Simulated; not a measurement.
# A hop: V_P in CdP₂

A P vacancy in CdP₂ (Pna2₁), in a supercell of 72 atoms. A path for a P atom between two relaxed sites was found by the nudged elastic band method with five images, the highest of which climbs to the saddle (PBEsol). Points are images; the line only guides the eye.

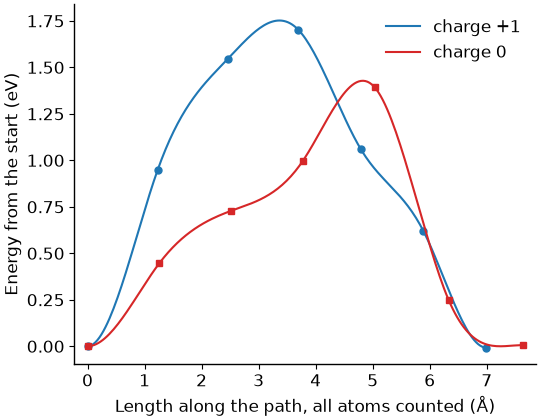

The hop is easiest in charge state 0 and hardest in +1. The barrier in charge state +1 is 1.70 eV, the same both ways to within 0.01 eV. At the highest image the moving P atom is 2.10 Å from its nearest neighbour, a P atom, against 2.19 Å at the start. The barrier in charge state 0 is 1.39 eV, the same both ways to within 0.01 eV. With an assumed attempt frequency of 10¹³ per second, that means practically no hops at 300 K in charge state +1. Charged cells stand in a uniform background. Whether CdP₂ takes this structure at room conditions isn't tested here.

Values given without a source come from calculations.

Measured cost of the runs behind these results (nudged elastic band, Cd24P47, 71 atoms, k-mesh 1×1×1, cutoff 420 eV), all on 1 × NVIDIA GB200 (shared by up to 2 runs) with 32 threads of Arm Neoverse V2, shared host:

| level | charge | wall time |
| --- | --- | --- |
| PBEsol | +1 | 50 s |
| PBEsol, spin-polarised | 0 | 57 s |
